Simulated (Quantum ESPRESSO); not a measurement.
# Monolayer ZrS3: surface electronic structure, part 6 of 6

Aim: the bands that angle-resolved photoemission would see on monolayer ZrS3, and the vacuum level.

Quantum ESPRESSO 7.5; DFT, PBEsol, plane waves, ultrasoft GBRV pseudopotentials, scalar-relativistic.

So far. Step 2 (The crystal that the slab is cut from): At this level the gap is 1.05 eV on the k-mesh of the self-consistent run, which can miss the band edges.

## (7) Bands by layer (continued)

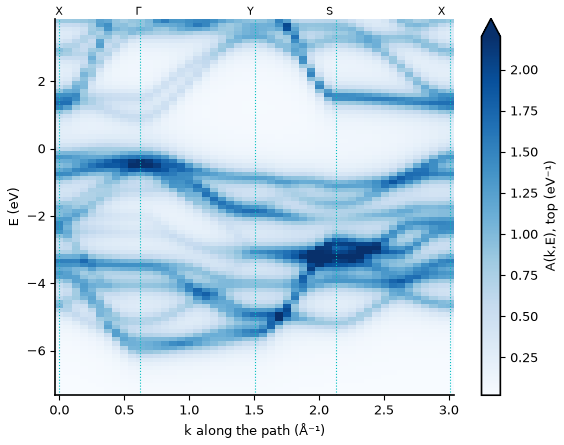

A(k,E), top over k along the path and E. Zero: valence-band maximum.

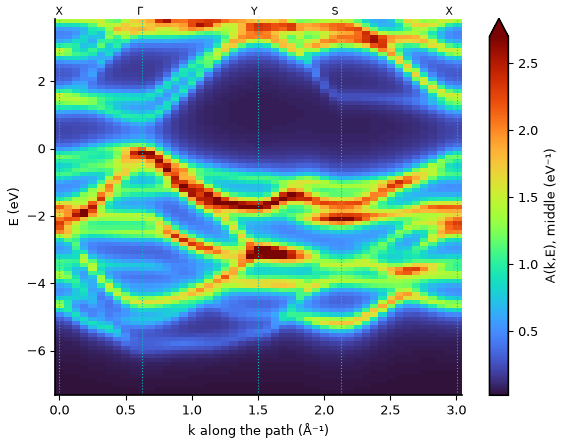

A(k,E), middle over k along the path and E. Zero: valence-band maximum.

Peaks of A(k,E) at the labelled points: for each region the eleven nearest the zero at most, each over 6 % of that point's highest, and the highest may be left out; weight and spread sum the levels within three half widths or 0.3 eV, so near peaks share levels. Peaks of the spectral function, the first 40 of 111 rows:

```csv
point,weight on,E (eV),A (1/eV),weight near the peak,rms spread of levels (eV)
X,total,-4.65,3.5,2,0
X,total,-3.75,4.137,4,0.209
X,total,-3.37,4.194,4,0.209
X,total,-2.21,5.237,6,0.292
X,total,-1.75,4.287,4,0.222
X,total,-0.75,3.957,4,0.254
X,total,-0.27,3.874,4,0.254
X,total,1.31,4.544,4,0.141
X,total,1.51,4.546,4,0.141
X,total,2.89,3.475,2,0.001
X,top,-4.65,1.064,0.603,0
X,top,-3.75,1.349,1.413,0.208
X,top,-3.37,1.546,1.413,0.208
X,top,-2.39,1.45,1.125,0.131
X,top,-2.23,1.465,1.586,0.285
X,top,-1.75,1.068,1.015,0.221
X,top,-0.75,1.444,1.441,0.254
X,top,-0.27,1.337,1.441,0.254
X,top,1.31,1.689,1.412,0.14
X,top,2.89,0.974,0.556,0.001
X,middle,-4.65,1.373,0.794,0
X,middle,-3.77,1.439,1.175,0.203
X,middle,-3.37,1.101,1.175,0.203
X,middle,-2.21,2.311,2.827,0.297
X,middle,-1.75,2.151,1.969,0.221
X,middle,-0.75,1.069,1.117,0.252
X,middle,-0.27,1.2,1.117,0.252
X,middle,1.55,1.548,1.176,0.132
X,middle,2.89,1.526,0.889,0.001
Γ,total,-4.57,2.242,3,0.427
Γ,total,-4.07,2.321,3,0.435
Γ,total,-3.47,3.537,2,0.028
Γ,total,-2.49,2.162,2,0.241
Γ,total,-2.03,2.195,2,0.241
Γ,total,-1.25,2.349,1,0
Γ,total,-0.45,6.437,6,0.189
Γ,total,0.91,2.081,2,0.295
Γ,total,1.49,1.966,2,0.295
Γ,total,3.53,3.971,4,0.251
Γ,top,-5.13,0.721,0.833,0.339
```

States with weight above 0.08 nearest the zero at X of the zone, within the window kept, -6.0 to 3.8 eV (levels that the program groups as degenerate share a row):

```
E (eV)  weight, total  weight, top  weight, middle
 -2.44           1.00         0.29            0.43
 -2.18           1.00         0.28            0.45
 -2.18           1.00         0.28            0.45
 -1.74           1.00         0.23            0.54
 -1.73           1.00         0.23            0.54
 -0.76           2.00         0.75            0.49
 -0.25           2.00         0.69            0.62
  1.28           1.00         0.44            0.19
  1.28           1.00         0.37            0.19
  1.56           2.00         0.60            0.79
```

States with weight above 0.08 nearest the zero at Γ of the zone, within the window kept, -6.0 to 3.8 eV (levels that the program groups as degenerate share a row):

```
E (eV)  weight, total  weight, top  weight, middle
 -2.02           1.00         0.13            0.74
 -1.25           1.00         0.23            0.55
 -0.63           1.00         0.36            0.28
 -0.52           1.00         0.41            0.17
 -0.43           1.00         0.47            0.07
 -0.38           1.00         0.44            0.12
 -0.16           1.00         0.14            0.71
 -0.10           1.00         0.08            0.83
  0.92           1.00         0.26            0.48
  1.51           1.00         0.27            0.46
```

States with weight above 0.08 nearest the zero at Y of the zone, within the window kept, -6.0 to 3.8 eV (levels that the program groups as degenerate share a row):

```csv
E (eV),"weight, total","weight, top","weight, middle"
-5.47,2.00,0.90,0.20
-4.92,2.00,0.90,0.20
-4.01,2.00,0.52,0.97
-3.11,2.00,0.61,0.77
-3.04,2.00,0.20,1.60
-1.89,2.00,0.89,0.21
-1.69,2.00,0.22,1.56
-0.87,2.00,0.71,0.57
3.32,2.00,0.55,0.89
3.64,2.00,0.43,1.14
```

States with weight above 0.08 nearest the zero at S of the zone, within the window kept, -6.0 to 3.8 eV (levels that the program groups as degenerate share a row):

```
E (eV)  weight, total  weight, top  weight, middle
 -3.92           2.00         0.65            0.70
 -3.45           2.00         0.64            0.71
 -3.19           2.00         0.93            0.13
 -2.79           2.00         0.98            0.04
 -2.10           2.00         0.24            1.51
 -1.64           2.00         0.47            1.07
 -1.09           2.00         0.67            0.66
  1.53           2.00         0.94            0.12
  3.24           2.00         0.47            1.06
  3.63           2.00         0.46            1.08
```

## (8) Outcome

```
ionisation potential          : 5.88 eV
electron affinity (Kohn–Sham) : 4.96 eV
```

What this shows: The valence top of monolayer ZrS3 lies 5.88 eV below the vacuum and the lowest empty level 4.96 eV. The gap on the path is indirect, from a point between X and Γ to Γ. At 21.2 eV the valence spectrum has its highest listed peaks within 9.15 eV at 0.9 eV (S 3p) and 4.0 eV (S 3p). At 1486.7 eV the valence spectrum has its highest listed peaks within 13 eV at 0.9 eV (S 3p), 4.0 eV (S 3p), 10.7 eV (S 3s) and 11.6 eV (S 3s), and the deeper Zr 4p line at 26.6 eV is higher still (without the spin–orbit splitting that a measurement shows). The shell named is the one with most of the intensity, cross sections included, not always the one with most states there. The structure comes from a computed Materials Project entry, not from a measurement. The affinity uses the Kohn–Sham gap, which is too small, so the true affinity is lower and the true ionisation potential usually higher.

Measured cost of this study's runs, whether or not they are used above (ZrS3, 8 atoms, cutoff 544.2 eV), on shared hosts:

| program | run | level | k-mesh | hardware | wall time |
| --- | --- | --- | --- | --- | --- |
| Quantum ESPRESSO's pw.x | SCF | PBEsol | 6×6×4 | 8 MPI ranks of Arm Neoverse V2 | 37 s |
| Quantum ESPRESSO's pw.x | cell relaxation | PBEsol+D3(BJ) | 4×6×1 | 8 MPI ranks of Arm Neoverse V2 | 5.2 min |
| Quantum ESPRESSO's pw.x | SCF | PBEsol | 6×8×1 | 8 MPI ranks of Arm Neoverse V2 | 46 s |
| Quantum ESPRESSO's pp.x and average.x | post-processing | PBEsol | 6×8×1 | 1 thread of Arm Neoverse V2 | 2.3 s |
| Quantum ESPRESSO's projwfc.x | projections | PBEsol | 6×8×1 | 8 MPI ranks of Arm Neoverse V2 | 1.4 s |
| Quantum ESPRESSO's pw.x | bands at fixed density | PBEsol | – | 8 MPI ranks of Arm Neoverse V2 | 67 s |

Each time is that of one step. Some steps read the files of earlier runs, which need not all be listed here.

[Logs are printed without paths, hosts, clocks, repeated set-up lines and the standing remarks that a program may print on its own settings, such as how far it seeks lower states.]

[Hosts, paths, dates, database ids (printed as entryN), source tags and the programs' standing remarks are cut or masked in the printed files.]

[Maps of the electrostatic potential energy from the unnamed code leave out the sawtooth potential of an applied field or a dipole correction, so their vacuum need not be flat; work functions include it.]
